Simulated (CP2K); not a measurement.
## Energy of KI along an even scaling of the cell

System: KI (Fm-3m, 2 atoms in the cell).
Method: Kohn-Sham DFT of a periodic cell, PBE, GTH-PBE with UZH-TZVP basis, no spin polarisation (CP2K 2026.2).

The 6 runs differ only in the geometry, by an even scaling of the cell at fixed fractional positions. The structure derives from an entry of the Crystallography Open Database.

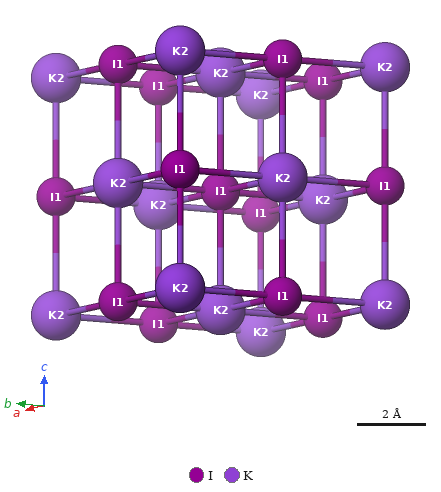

Figure 1. The structure of run 4 (ball-and-stick view of the cell 4 times as large as that of the calculation, set on its symmetry axes, seen at an oblique angle; atoms are numbered from 1 in the order of the input).

**Input of run 4**
```
&GLOBAL
  PROJECT ki_eos
  RUN_TYPE ENERGY_FORCE
  PRINT_LEVEL LOW
&END GLOBAL
&FORCE_EVAL
  METHOD QS
  STRESS_TENSOR ANALYTICAL
  &DFT
    BASIS_SET_FILE_NAME BASIS_MOLOPT_UZH
    POTENTIAL_FILE_NAME POTENTIAL_UZH
    WFN_RESTART_FILE_NAME previous-RESTART.kp
    &MGRID
      CUTOFF 450
      REL_CUTOFF 60
      NGRIDS 5
    &END MGRID
    &QS
      METHOD GPW
      EPS_DEFAULT 1.0E-10
    &END QS
    &KPOINTS
      SCHEME MONKHORST-PACK 7 7 7
      GAMMA_CENTERED T
      SYMMETRY T
      SYMMETRY_BACKEND SPGLIB
    &END KPOINTS
    &SCF
      SCF_GUESS RESTART
      EPS_SCF 1.0E-6
      MAX_SCF 100
      ADDED_MOS 10
      CHOLESKY OFF
      EPS_EIGVAL 1.0E-7
      &DIAGONALIZATION ON
        ALGORITHM STANDARD
      &END DIAGONALIZATION
      &MIXING ON
        METHOD BROYDEN_MIXING
        ALPHA 0.4
        BETA 1.5
        NBUFFER 8
      &END MIXING
      &SMEAR ON
        METHOD FERMI_DIRAC
        ELECTRONIC_TEMPERATURE [K] 580.226
      &END SMEAR
    &END SCF
    &XC
      &XC_FUNCTIONAL PBE
      &END XC_FUNCTIONAL
    &END XC
    &PRINT
      &KPOINTS ON
      &END KPOINTS
      &MULLIKEN ON
      &END MULLIKEN
      &MO ON
        ENERGIES T
        OCCUPATION_NUMBERS T
        &EACH
          QS_SCF 0
        &END EACH
        ADD_LAST NUMERIC
      &END MO
    &END PRINT
  &END DFT
  &SUBSYS
    &CELL
      ABC 5.0291860259 5.0291860259 5.0291860259
      ALPHA_BETA_GAMMA 60.0000000006 60.0000000005 60.0000000006
      PERIODIC XYZ
    &END CELL
    &COORD
      I   5.0291860258 2.9036019058 2.0531565975
      K   0.0000000000 0.0000000000 0.0000000000
    &END COORD
    &KIND I
      BASIS_SET TZVP-MOLOPT-PBE-GTH-q7
      POTENTIAL GTH-PBE-q7
    &END KIND
    &KIND K
      BASIS_SET TZVP-MOLOPT-PBE-GTH-q9
      POTENTIAL GTH-PBE-q9
    &END KIND
    &PRINT
      &ATOMIC_COORDINATES ON
      &END ATOMIC_COORDINATES
      &CELL ON
      &END CELL
    &END PRINT
  &END SUBSYS
  &PRINT
    &FORCES ON
    &END FORCES
    &STRESS_TENSOR ON
    &END STRESS_TENSOR
  &END PRINT
&END FORCE_EVAL
```

Command:
```bash
OMP_NUM_THREADS=1 cp2k.psmp -i ki_eos.inp -o ki_eos.out
```

Run 3 has the same physical settings and fractional positions; its lattice vectors (Å) are:
```
   4.962566    0.000000    0.000000
   2.481283    4.297709    0.000000
   2.481283    1.432570    4.051919
```

**Results, with one run withheld**

| run | volume per atom (Å³) | free energy per atom, from the lowest run given (meV) | pressure (GPa) | gap on the mesh (eV) |
| --- | --- | --- | --- | --- |
| 1 | 41.445 | 21.61 | 1.56 | 4.11 |
| 2 | 42.327 | 14.01 | 1.21 | 4.05 |
| 3 | 43.209 | ? | ? | ? |
| 4 | 44.973 | 1.49 | 0.36 | 3.91 |
| 5 | 45.854 | 0.15 | 0.13 | 3.87 |
| 6 | 46.736 | 0.00 | −0.07 | 3.83 |

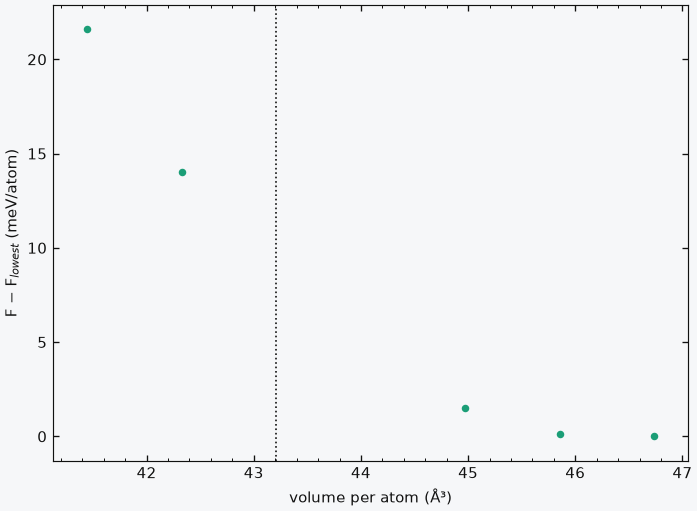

Figure 2. Free energy per atom of the runs given; the dotted line marks run 3.

Estimate the energy of run 3 from the others.

A cubic polynomial in V^(−2/3) (the Birch–Murnaghan form), fitted to the 5 runs given, misses them by under 0.01 meV per atom. With x = V^(−2/3) − 0.08001 Å⁻², it reads F = 3.7814 + 3003.8 x + 5.9283e+05 x² + 2.9589e+06 x³ (meV per atom). At run 3 it gives 8.25 meV per atom, and the run itself gives 8.25. The slope of the fit gives a pressure −dF/dV of 0.89 GPa there, and the run prints 0.89 GPa. The fit has its minimum at 46.416 Å³ per atom, where V d²F/dV² gives 10.5 GPa: the bulk modulus at this level, since symmetry fixes the shape and the positions. The gap on the mesh goes, without turning, from 4.11 eV in run 1 to 3.83 eV in run 6; run 3 has 4.00 eV. These are gaps of this functional on this mesh, which can miss the band edges; they aren't the measured gap.

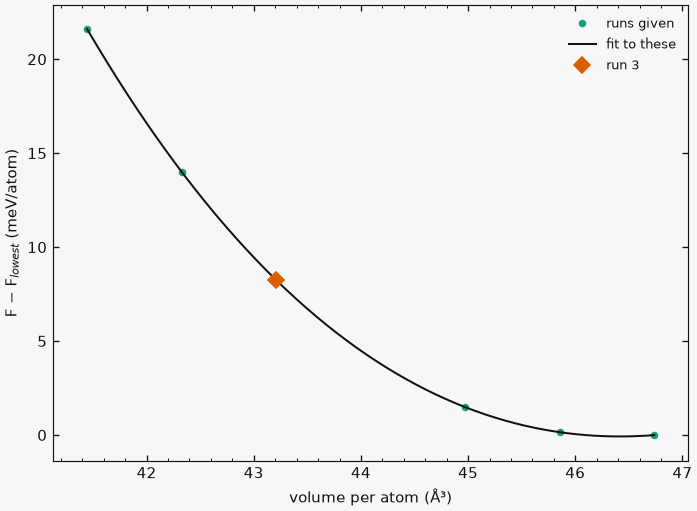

Figure 3. The fit and the withheld run.

**Some lines of the output (run 3)**
```
[...]
 MO| Band gap:            0.217729 a.u.          5.924716 eV
 MO| Band gap:            0.223099 a.u.          6.070837 eV
 MO| Band gap:            0.218997 a.u.          5.959208 eV
 MO| Band gap:            0.207382 a.u.          5.643141 eV
 MO| Band gap:            0.213684 a.u.          5.814629 eV
 MO| Band gap:            0.234096 a.u.          6.370075 eV
 MO| Band gap:            0.230482 a.u.          6.271746 eV
 MO| Band gap:            0.223120 a.u.          6.071416 eV
 MO| Band gap:            0.232615 a.u.          6.329784 eV
 MO| Band gap:            0.229898 a.u.          6.255837 eV
 MO| Band gap:            0.250854 a.u.          6.826094 eV
 MO| Band gap:            0.244616 a.u.          6.656337 eV
 MO| Band gap:            0.250639 a.u.          6.820221 eV
 MO| Band gap:            0.202663 a.u.          5.514751 eV
```

Time and hardware: 6 timed runs behind this (PBE single point; inputs of 2 atoms) took 25 to 31 s of wall time each (median 28 s), on one thread of Intel Xeon 6975P-C (Granite Rapids). The hosts were shared, so the times are rough.
